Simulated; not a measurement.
# Which magnetic order has the lowest energy in Ca₂RuO₄?

Ca₂RuO₄ in the orthorhombic space group Pbca, with a = 5.394 Å, b = 5.600 Å and c = 11.765 Å. Several collinear patterns were run to self-consistency, and a Heisenberg model was made from the exchange couplings of one of them. Level: PBEsol+U, with U = 2 eV on Ru d.

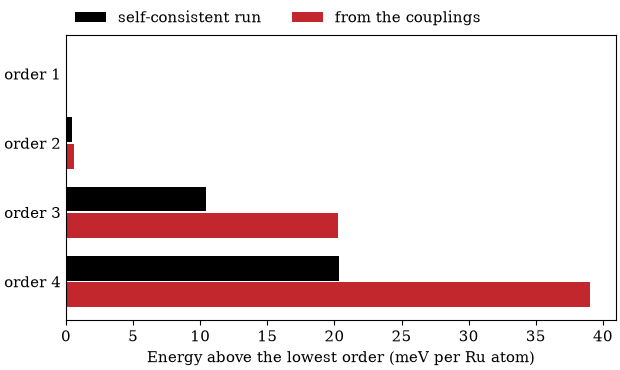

The table tells how many Ru neighbours at a given distance are antiparallel, on average over the atoms, for the strongest couplings that tell these orders apart (J in meV). Turning one neighbour from parallel to antiparallel adds 2J to the energy per atom. Other couplings, not listed, change the energies by up to 1.16 meV.

| order | of 4 at 3.89 Å (J = −5.00) | of 4 at 6.47 Å (J = −0.21) | self-consistent (meV) | from couplings (meV) |
| --- | --- | --- | --- | --- |
| order 1 | 4 | 4 | 0.00 | 0.00 |
| order 2 | 4 | 0 | 0.47 | 0.56 |
| order 3 | 2 | 2 | 10.4 | 20.3 |
| order 4 | 0 | 4 | 20.4 | 39.0 |

Of the four collinear orders, order 1 is lowest, 0.47 meV under order 2. Order 4 costs the most, 20.4 meV. Other patterns weren't tried. A model of fixed couplings doesn't carry over well here: taken from small rotations in the lowest state, they are off by up to 18.6 meV. This is the order of the calculation; it isn't set against experiment here.

Wall times of the underlying runs (PBEsol+U, spin-polarised, Ca2RuO4, 28 atoms, k-mesh 4×4×2, cutoff 420 eV), all on 1 × NVIDIA GB200 (shared by up to 2 runs) with 32 threads of Arm Neoverse V2, shared host:

| run | runs | wall time |
| --- | --- | --- |
| SCF | 4 | 2.8 to 3.2 s each |
| SCF, exchange couplings and bands, from a saved state | 1 | 2 min |

Each time is that of one step. Some steps read the files of earlier runs, which need not all be listed here.
